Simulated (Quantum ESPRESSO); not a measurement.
# Bilayer T-ZrS2: surface electronic structure, part 3 of 5

Aim: the bands that angle-resolved photoemission would see on bilayer T-ZrS2, and the vacuum level.

Quantum ESPRESSO 7.5; DFT, PBEsol, plane waves, ultrasoft GBRV pseudopotentials, scalar-relativistic (the session's first sound run).

So far, gap on the k-mesh (eV): step 2 (relaxing the atoms) 0.968; step 3 (self-consistent run) 0.976.

**5. Bands by layer**

The bands are solved at chosen points on the fixed potential, and their plane-wave coefficients give each state's share by layer.

bands.in reads:

```
&control
  calculation = 'bands'
  prefix = 'pes'
  outdir = './tmp'
  pseudo_dir = './pp'
  verbosity = 'high'
/
&system
  ibrav = 0
  nat = 6
  ntyp = 2
  ecutwfc = 40.0
  ecutrho = 200.0
  occupations = 'smearing'
  nbnd = 33
  smearing = 'fd'
  degauss = 0.00147
/
&electrons
  conv_thr = 3.6e-08
  mixing_beta = 0.3
  electron_maxstep = 120
  mixing_mode = 'local-TF'
  diago_full_acc = .true.
/
ATOMIC_SPECIES
S 32.0600 s_pbesol_v1.4.uspp.F.UPF
Zr 91.2240 zr_pbesol_v1.uspp.F.UPF
CELL_PARAMETERS angstrom
 3.629999010 0.000000000 0.000000000
 -1.814999510 3.143669900 0.000000000
 0.000000000 0.000000000 23.765639840
ATOMIC_POSITIONS crystal
S 0.333333330 0.666666670 0.677352360
Zr 0.000000000 0.000000000 0.616735210
S 0.666666670 0.333333330 0.556102420
S 0.333333330 0.666666670 0.443897580
Zr 0.000000000 0.000000000 0.383264790
S 0.666666670 0.333333330 0.322647640
K_POINTS crystal
48
 0.33333333 0.33333333 0.00000000 1
 0.31666667 0.31666667 0.00000000 1
 0.30000000 0.30000000 0.00000000 1
 0.28333333 0.28333333 0.00000000 1
 0.26666667 0.26666667 0.00000000 1
 0.25000000 0.25000000 0.00000000 1
 ! [... 40 more points ...]
 0.36666667 0.26666667 0.00000000 1
 0.35000000 0.30000000 0.00000000 1
```

Started as:

```
OMP_NUM_THREADS=1 mpirun -n 4 pw.x -nk 4 -in bands.in > bands.out
```

The log of the run:

```text
[banner, memory and clock lines left out]
Program PWSCF v.7.5 starts

          URL

     Atomic positions and unit cell read from directory:
     ./tmp/pes.save/

     Message from routine setup:
     using ibrav=0 with symmetry is DISCOURAGED, use correct ibrav instead

     G-vector sticks info

     bravais-lattice index     =            0
     lattice parameter (alat)  =       6.8597  a.u.
     unit-cell volume          =    1830.1621 (a.u.)^3
     number of atoms/cell      =            6
     number of atomic types    =            2
     number of electrons       =        48.00
     number of Kohn-Sham states=           33
     kinetic-energy cutoff     =      40.0000  Ry
     charge density cutoff     =     200.0000  Ry
     Exchange-correlation= SLA  PW   PSX  PSC
                           (   1   4  10   8   0   0   0)

     celldm(1)=   6.859704  celldm(2)=   0.000000  celldm(3)=   0.000000
     celldm(4)=   0.000000  celldm(5)=   0.000000  celldm(6)=   0.000000

     crystal axes: (cart. coord. in units of alat)
               a(1) = (   1.000000   0.000000   0.000000 )
               a(2) = (  -0.500000   0.866025   0.000000 )
               a(3) = (   0.000000   0.000000   6.547010 )

     reciprocal axes: (cart. coord. in units 2 pi/alat)
               b(1) = (  1.000000  0.577351 -0.000000 )
               b(2) = (  0.000000  1.154701  0.000000 )
               b(3) = (  0.000000 -0.000000  0.152741 )

     PseudoPot. # 1 for S  read from file:
     ./pp/s_pbesol_v1.4.uspp.F.UPF
     Pseudo is Ultrasoft + core correction, Zval =  6.0
     Generated by new atomic code, or converted to UPF format
     Using radial grid of  907 points,  6 beta functions with:
                l(1) =   0
                l(2) =   0
                l(3) =   1
                l(4) =   1
                l(5) =   2
                l(6) =   2
     Q(r) pseudized with  8 coefficients,  rinner =    1.300   1.300   1.300
                                                       1.300   1.300

     PseudoPot. # 2 for Zr read from file:
     ./pp/zr_pbesol_v1.uspp.F.UPF
     Pseudo is Ultrasoft + core correction, Zval = 12.0
     Generated by new atomic code, or converted to UPF format
     Using radial grid of  887 points,  6 beta functions with:
                l(1) =   0
                l(2) =   0
                l(3) =   1
                l(4) =   1
                l(5) =   2
                l(6) =   2
     Q(r) pseudized with  6 coefficients,  rinner =    1.200   1.200   1.200
                                                       1.200   1.200

     atomic species   valence    mass     pseudopotential
     S                 6.00    32.06000     S ( 1.00)
     Zr               12.00    91.22400     Zr( 1.00)

     12 Sym. Ops., with inversion, found

                                    s                        frac. trans.

      isym =  1     identity

 cryst.   s( 1) = (     1          0          0      )
                  (     0          1          0      )
                  (     0          0          1      )

 cart.    s( 1) = (  1.0000000 -0.0000000  0.0000000 )
                  (  0.0000000  1.0000000  0.0000000 )
                  (  0.0000000  0.0000000  1.0000000 )

      isym =  2     180 deg rotation - cart. axis [1,0,0]

 cryst.   s( 2) = (     1          0          0      )
                  (    -1         -1          0      )
                  (     0          0         -1      )

 cart.    s( 2) = (  1.0000000  0.0000000  0.0000000 )
                  (  0.0000000 -1.0000000  0.0000000 )
                  (  0.0000000  0.0000000 -1.0000000 )

      isym =  3     120 deg rotation - cryst. axis [0,0,1]

 cryst.   s( 3) = (     0          1          0      )
                  (    -1         -1          0      )
                  (     0          0          1      )

 cart.    s( 3) = ( -0.5000000 -0.8660258  0.0000000 )
                  (  0.8660250 -0.5000000  0.0000000 )
                  (  0.0000000  0.0000000  1.0000000 )

      isym =  4     120 deg rotation - cryst. axis [0,0,-1]

 cryst.   s( 4) = (    -1         -1          0      )
                  (     1          0          0      )
                  (     0          0          1      )

 cart.    s( 4) = ( -0.5000000  0.8660258  0.0000000 )
                  ( -0.8660250 -0.5000000  0.0000000 )
                  (  0.0000000  0.0000000  1.0000000 )

      isym =  5     180 deg rotation - cryst. axis [0,1,0]

 cryst.   s( 5) = (    -1         -1          0      )
[...]
cart.    s( 5) = ( -0.5000000 -0.8660258  0.0000000 )
[...]
isym =  6     180 deg rotation - cryst. axis [1,1,0]

 cryst.   s( 6) = (     0          1          0      )
[...]
cart.    s( 6) = ( -0.5000000  0.8660258  0.0000000 )
[...]
isym =  7     inversion

 cryst.   s( 7) = (    -1          0          0      )
[...]
cart.    s( 7) = ( -1.0000000  0.0000000  0.0000000 )
[...]
isym =  8     inv. 180 deg rotation - cart. axis [1,0,0]

 cryst.   s( 8) = (    -1          0          0      )
[...]
cart.    s( 8) = ( -1.0000000 -0.0000000  0.0000000 )
[...]
isym =  9     inv. 120 deg rotation - cryst. axis [0,0,1]

 cryst.   s( 9) = (     0         -1          0      )
[...]
cart.    s( 9) = (  0.5000000  0.8660258  0.0000000 )
[...]
isym = 10     inv. 120 deg rotation - cryst. axis [0,0,-1]

 cryst.   s(10) = (     1          1          0      )
[...]
cart.    s(10) = (  0.5000000 -0.8660258  0.0000000 )
[...]
isym = 11     inv. 180 deg rotation - cryst. axis [0,1,0]

 cryst.   s(11) = (     1          1          0      )
                  (     0         -1          0      )
                  (     0          0          1      )

 cart.    s(11) = (  0.5000000  0.8660258  0.0000000 )
                  (  0.8660250 -0.5000000  0.0000000 )
                  (  0.0000000  0.0000000  1.0000000 )

      isym = 12     inv. 180 deg rotation - cryst. axis [1,1,0]

 cryst.   s(12) = (     0         -1          0      )
                  (    -1          0          0      )
                  (     0          0          1      )

 cart.    s(12) = (  0.5000000 -0.8660258  0.0000000 )
                  ( -0.8660250 -0.5000000  0.0000000 )
                  (  0.0000000  0.0000000  1.0000000 )

   Cartesian axes

     site n.     atom                  positions (alat units)
         1        S      tau(   1) = (  -0.0000000   0.5773500   4.4346327  )
[...]
k(    1) = (   0.3333333   0.5773505   0.0000000), wk =   0.0416667
        k(    2) = (   0.3166667   0.5484830   0.0000000), wk =   0.0416667
        k(    3) = (   0.3000000   0.5196155   0.0000000), wk =   0.0416667
        k(    4) = (   0.2833333   0.4907480   0.0000000), wk =   0.0416667
        k(    5) = (   0.2666667   0.4618804   0.0000000), wk =   0.0416667
        k(    6) = (   0.2500000   0.4330129   0.0000000), wk =   0.0416667
        k(    7) = (   0.2333333   0.4041454   0.0000000), wk =   0.0416667
        k(    8) = (   0.2166667   0.3752779   0.0000000), wk =   0.0416667
        k(    9) = (   0.2000000   0.3464103   0.0000000), wk =   0.0416667
        k(   10) = (   0.1833333   0.3175428   0.0000000), wk =   0.0416667
        k(   11) = (   0.1666667   0.2886753   0.0000000), wk =   0.0416667
        k(   12) = (   0.1500000   0.2598077   0.0000000), wk =   0.0416667
        k(   13) = (   0.1333333   0.2309402   0.0000000), wk =   0.0416667
        k(   14) = (   0.1166667   0.2020727   0.0000000), wk =   0.0416667
        k(   15) = (   0.1000000   0.1732052   0.0000000), wk =   0.0416667
        k(   16) = (   0.0833333   0.1443376   0.0000000), wk =   0.0416667
[...]
cryst. coord.
[...]
k(   41) = (   0.4666667   0.0666667   0.0000000), wk =   0.0416667
        k(   42) = (   0.4500000   0.1000000   0.0000000), wk =   0.0416667
        k(   43) = (   0.4333333   0.1333333   0.0000000), wk =   0.0416667
        k(   44) = (   0.4166667   0.1666667   0.0000000), wk =   0.0416667
        k(   45) = (   0.4000000   0.2000000   0.0000000), wk =   0.0416667
        k(   46) = (   0.3833333   0.2333333   0.0000000), wk =   0.0416667
        k(   47) = (   0.3666667   0.2666667   0.0000000), wk =   0.0416667
        k(   48) = (   0.3500000   0.3000000   0.0000000), wk =   0.0416667

     Dense  grid:    87575 G-vectors     FFT dimensions: (  32,  32, 216)

     Smooth grid:    62575 G-vectors     FFT dimensions: (  27,  27, 192)

     Dynamical RAM for                 wfc:       3.94 MB

     Dynamical RAM for     wfc (w. buffer):       3.94 MB

     Dynamical RAM for           str. fact:       2.67 MB

     Dynamical RAM for           local pot:       0.00 MB

     Dynamical RAM for          nlocal pot:      12.89 MB

     Dynamical RAM for                qrad:       2.27 MB

     Dynamical RAM for          rho,v,vnew:       9.07 MB

     Dynamical RAM for           G-vectors:       5.49 MB

     Dynamical RAM for          h,s,v(r/c):       0.20 MB

     Dynamical RAM for          <psi|beta>:       0.05 MB

     Dynamical RAM for                 psi:       7.87 MB

     Dynamical RAM for                hpsi:       7.87 MB

     Dynamical RAM for                spsi:       7.87 MB

     Dynamical RAM for      wfcinit/wfcrot:       7.90 MB

     Dynamical RAM for           addusdens:      64.47 MB

     The potential is recalculated from file :
     ./tmp/pes.save/charge-density

     negative rho (up, down):  1.243E-01 0.000E+00
     Starting wfcs are   42 randomized atomic wfcs

     Band Structure Calculation
     Davidson diagonalization with overlap

     Computing kpt #:     1  of    12 on this pool

     Computing kpt #:     2  of    12 on this pool

     Computing kpt #:     3  of    12 on this pool

     Computing kpt #:     4  of    12 on this pool

     Computing kpt #:     5  of    12 on this pool

     Computing kpt #:     6  of    12 on this pool

     Computing kpt #:     7  of    12 on this pool

     Computing kpt #:     8  of    12 on this pool

     Computing kpt #:     9  of    12 on this pool

     Computing kpt #:    10  of    12 on this pool

     Computing kpt #:    11  of    12 on this pool

     Computing kpt #:    12  of    12 on this pool

     ethr =  7.50E-11,  avg # of iterations = 57.6

     End of band structure calculation

          k = 0.3333 0.5774 0.0000 (  7821 PWs)   bands (ev):

   -48.3494 -48.3494 -26.5356 -26.5356 -26.5353 -26.5353 -26.4230 -26.4226
   -11.0670 -11.0670 -10.9815 -10.9815  -3.3071  -3.3071  -3.1602  -3.0529
    -3.0529  -2.7957  -1.6784  -1.6784  -1.5770  -1.4604  -1.4604  -1.1040
     2.6341   2.7254   3.3618   3.3618   3.5944   3.5944   5.5930   5.5930
     6.0198

          k = 0.3167 0.5485 0.0000 (  7829 PWs)   bands (ev):

   -48.3495 -48.3495 -26.5501 -26.5500 -26.5192 -26.5191 -26.4232 -26.4229
   -11.0973 -11.0581 -10.9768 -10.9757  -3.3616  -3.3354  -3.2018  -3.0649
    -2.9484  -2.7182  -1.6986  -1.6900  -1.6524  -1.4438  -1.3868  -1.0913
     2.6263   2.6984   3.2715   3.4823   3.5373   3.6490   5.4566   5.7556
     5.8324

          k = 0.3000 0.5196 0.0000 (  7823 PWs)   bands (ev):

   -48.3498 -48.3498 -26.5615 -26.5614 -26.5028 -26.5027 -26.4241 -26.4237
   -11.1354 -11.0640 -10.9779 -10.9661  -3.4444  -3.4093  -3.2223  -3.0587
    -2.7975  -2.5671  -1.7783  -1.7368  -1.6984  -1.4409  -1.2622  -1.0526
     2.6082   2.6489   3.1828   3.4678   3.6273   3.7049   5.3450   5.6499
     5.9551

          k = 0.2833 0.4907 0.0000 (  7827 PWs)   bands (ev):

   -48.3504 -48.3504 -26.5692 -26.5690 -26.4863 -26.4863 -26.4256 -26.4252
   -11.1756 -11.0728 -10.9918 -10.9664  -3.5016  -3.4758  -3.2338  -3.0328
    -2.6494  -2.4037  -1.8606  -1.7813  -1.7486  -1.4520  -1.1283  -0.9917
     2.5804   2.6026   3.0982   3.3908   3.7577   3.7583   5.2570   5.5006
     6.1544

          k = 0.2667 0.4619 0.0000 (  7833 PWs)   bands (ev):

[...]
6.3362

          k = 0.2500 0.4330 0.0000 (  7831 PWs)   bands (ev):

[...]
6.3981

          k = 0.2333 0.4041 0.0000 (  7827 PWs)   bands (ev):

[...]
6.2439

          k = 0.2167 0.3753 0.0000 (  7833 PWs)   bands (ev):

[...]
6.0353

          k = 0.2000 0.3464 0.0000 (  7823 PWs)   bands (ev):

[...]
5.7973

          k = 0.1833 0.3175 0.0000 (  7833 PWs)   bands (ev):

[...]
5.5551

          k = 0.1667 0.2887 0.0000 (  7823 PWs)   bands (ev):

[...]
5.3358

          k = 0.1500 0.2598 0.0000 (  7797 PWs)   bands (ev):

[...]
5.1811

          k = 0.1333 0.2309 0.0000 (  7783 PWs)   bands (ev):

[...]
5.1835

          k = 0.1167 0.2021 0.0000 (  7785 PWs)   bands (ev):

[...]
5.1957

          k = 0.1000 0.1732 0.0000 (  7759 PWs)   bands (ev):

[...]
5.2639

          k = 0.0833 0.1443 0.0000 (  7763 PWs)   bands (ev):

[...]
5.3343

[...]
k = 0.4667 0.3464 0.0000 (  7844 PWs)   bands (ev):

[...]
6.3202

          k = 0.4500 0.3753 0.0000 (  7837 PWs)   bands (ev):

[...]
6.4081

          k = 0.4333 0.4041 0.0000 (  7827 PWs)   bands (ev):

[...]
6.4024

          k = 0.4167 0.4330 0.0000 (  7829 PWs)   bands (ev):

[...]
6.3296

          k = 0.4000 0.4619 0.0000 (  7845 PWs)   bands (ev):

[...]
6.2152

          k = 0.3833 0.4907 0.0000 (  7829 PWs)   bands (ev):

[...]
6.0729

          k = 0.3667 0.5196 0.0000 (  7825 PWs)   bands (ev):

   -48.3497 -48.3497 -26.5661 -26.5659 -26.4995 -26.4995 -26.4239 -26.4235
   -11.1457 -11.0907 -10.9552 -10.9399  -3.4920  -3.4837  -3.1982  -3.0667
    -2.7257  -2.5275  -1.7672  -1.7222  -1.6977  -1.5169  -1.2020  -1.0760
     2.5561   2.5708   3.3730   3.5193   3.5635   3.6597   5.4005   5.6499
     5.9145

          k = 0.3500 0.5485 0.0000 (  7823 PWs)   bands (ev):

   -48.3495 -48.3495 -26.5512 -26.5510 -26.5183 -26.5182 -26.4232 -26.4228
   -11.0990 -11.0637 -10.9727 -10.9711  -3.3657  -3.3542  -3.1998  -3.0682
    -2.9315  -2.7102  -1.7017  -1.6792  -1.6491  -1.4879  -1.3522  -1.0944
     2.6212   2.6823   3.3204   3.4490   3.5568   3.6356   5.4695   5.7448
     5.8303

     XML data file, pseudopotentials, collected wavefunctions

                                        0.00s GPU  (     688 calls)
```

It took 47 s on 4 MPI ranks of Intel Xeon Platinum 8559C (Emerald Rapids), shared host.

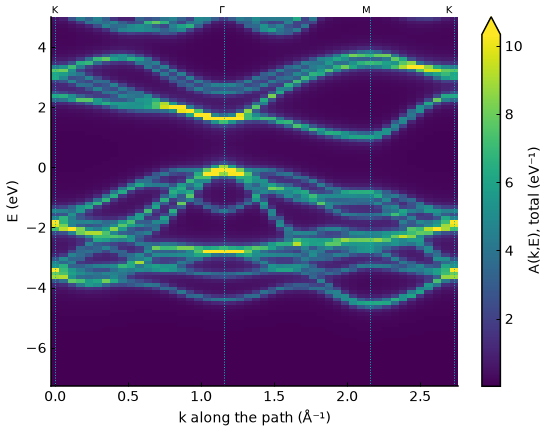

A(k,E), total over k along the path and E. Zero: valence-band maximum.

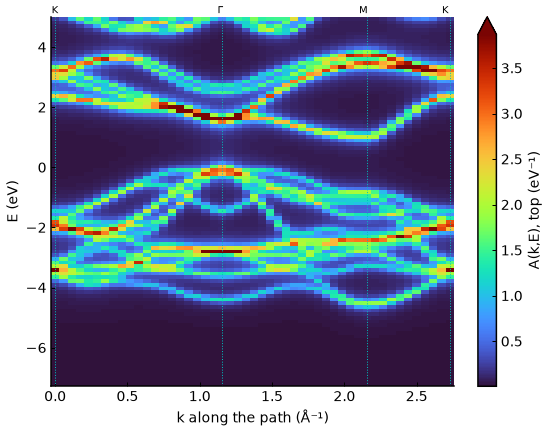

A(k,E), top over k along the path and E. Zero: valence-band maximum.

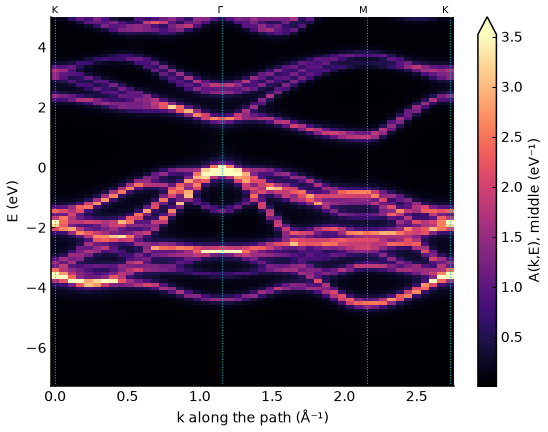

A(k,E), middle over k along the path and E. Zero: valence-band maximum.

Peaks of A(k,E) at the labelled points: for each region the eleven nearest the zero at most, each over 6 % of that point's highest, and the highest may be left out; weight and spread sum the levels within three half widths or 0.3 eV, so near peaks share levels. Peaks of the spectral function, the first 40 of 84 rows:

| point | weight on | E (eV) | A (1/eV) | weight near the peak | rms spread of levels (eV) |
| --- | --- | --- | --- | --- | --- |
| K | total | -3.62 | 9.744 | 5 | 0.114 |
| K | total | -3.38 | 10.54 | 6 | 0.176 |
| K | total | -3.12 | 5.144 | 3 | 0.121 |
| K | total | -2 | 10.68 | 5 | 0.098 |
| K | total | -1.8 | 10.53 | 5 | 0.098 |
| K | total | -1.44 | 4.639 | 1 | 0 |
| K | total | 2.36 | 6.197 | 2 | 0.046 |
| K | total | 3.04 | 8.939 | 4 | 0.116 |
| K | total | 3.26 | 8.854 | 4 | 0.116 |
| K | top | -3.38 | 4.234 | 1.728 | 0.154 |
| K | top | -3.12 | 1.72 | 1.256 | 0.113 |
| K | top | -2 | 3.78 | 1.647 | 0.097 |
| K | top | -1.8 | 3.189 | 1.647 | 0.097 |
| K | top | -1.44 | 1.128 | 0.23 | 0 |
| K | top | 2.36 | 2.383 | 0.769 | 0.046 |
| K | top | 3.04 | 3.477 | 1.554 | 0.116 |
| K | top | 3.26 | 3.432 | 1.554 | 0.116 |
| K | middle | -3.62 | 6.459 | 2.198 | 0.082 |
| K | middle | -3.12 | 1.705 | 0.488 | 0.117 |
| K | middle | -1.8 | 4.154 | 1.705 | 0.096 |
| K | middle | -1.44 | 2.384 | 0.541 | 0 |
| K | middle | 2.34 | 1.439 | 0.462 | 0.046 |
| K | middle | 3.04 | 1.984 | 0.892 | 0.116 |
| K | middle | 3.26 | 1.99 | 0.892 | 0.116 |
| Γ | total | -4.38 | 4.017 | 1 | 0 |
| Γ | total | -3.58 | 4.188 | 1 | 0 |
| Γ | total | -2.76 | 14.93 | 4 | 0.021 |
| Γ | total | -1.42 | 4.116 | 1 | 0 |
| Γ | total | -0.14 | 11.46 | 5 | 0.092 |
| Γ | total | 0 | 10.55 | 5 | 0.092 |
| Γ | total | 1.6 | 15.21 | 4 | 0.019 |
| Γ | total | 2.5 | 4.604 | 2 | 0.108 |
| Γ | total | 2.72 | 4.568 | 2 | 0.108 |
| Γ | top | -4.38 | 1.283 | 0.318 | 0 |
| Γ | top | -3.58 | 1.671 | 0.402 | 0 |
| Γ | top | -2.76 | 5.24 | 1.403 | 0.021 |
| Γ | top | -1.42 | 1.433 | 0.349 | 0 |
| Γ | top | -0.14 | 3.237 | 1.422 | 0.094 |
| Γ | top | 0 | 2.94 | 1.422 | 0.094 |
| Γ | top | 1.6 | 6.288 | 1.656 | 0.019 |

States with weight above 0.08 nearest the zero at K of the zone, within the window kept, -4.6 to 5.0 eV (levels that the program groups as degenerate share a row):

| E (eV) | weight, total | weight, top | weight, middle |
| --- | --- | --- | --- |
| -3.38 | 2.00 | 0.93 | 0.14 |
| -3.13 | 1.00 | 0.33 | 0.35 |
| -2.01 | 2.00 | 0.73 | 0.53 |
| -1.91 | 1.00 | 0.33 | 0.34 |
| -1.79 | 2.00 | 0.58 | 0.84 |
| -1.43 | 1.00 | 0.23 | 0.54 |
| 2.30 | 1.00 | 0.38 | 0.24 |
| 2.40 | 1.00 | 0.39 | 0.22 |
| 3.03 | 2.00 | 0.78 | 0.44 |
| 3.26 | 2.00 | 0.78 | 0.45 |

States with weight above 0.08 nearest the zero at Γ of the zone, within the window kept, -4.6 to 5.0 eV (levels that the program groups as degenerate share a row):

| E (eV) | weight, total | weight, top | weight, middle |
| --- | --- | --- | --- |
| -2.79 | 2.00 | 0.69 | 0.62 |
| -2.75 | 2.00 | 0.71 | 0.57 |
| -1.43 | 1.00 | 0.35 | 0.30 |
| -0.24 | 1.00 | 0.32 | 0.37 |
| -0.14 | 2.00 | 0.55 | 0.90 |
| 0.00 | 2.00 | 0.55 | 0.89 |
| 1.58 | 2.00 | 0.83 | 0.35 |
| 1.61 | 2.00 | 0.83 | 0.34 |
| 2.50 | 1.00 | 0.34 | 0.32 |
| 2.71 | 1.00 | 0.29 | 0.42 |

States with weight above 0.08 nearest the zero at M of the zone, within the window kept, -4.6 to 5.0 eV (levels that the program groups as degenerate share a row):

| E (eV) | weight, total | weight, top | weight, middle |
| --- | --- | --- | --- |
| -2.64 | 1.00 | 0.28 | 0.45 |
| -2.48 | 1.00 | 0.33 | 0.33 |
| -2.41 | 1.00 | 0.44 | 0.13 |
| -2.21 | 1.00 | 0.18 | 0.64 |
| -1.61 | 1.00 | 0.37 | 0.26 |
| -1.14 | 1.00 | 0.32 | 0.37 |
| -0.89 | 1.00 | 0.28 | 0.44 |
| -0.86 | 1.00 | 0.31 | 0.37 |
| 0.98 | 1.00 | 0.38 | 0.24 |
| 1.07 | 1.00 | 0.31 | 0.38 |

(Part 3 of 5 ends here.)

[Logs are printed without paths, hosts, clocks, repeated set-up lines and the standing remarks that a program may print on its own settings, such as how far it seeks lower states.]

[Hosts, paths, dates, database ids (printed as entryN), source tags and the programs' standing remarks are cut or masked in the printed files.]

[Maps of the electrostatic potential energy from the unnamed code leave out the sawtooth potential of an applied field or a dipole correction, so their vacuum need not be flat; work functions include it.]
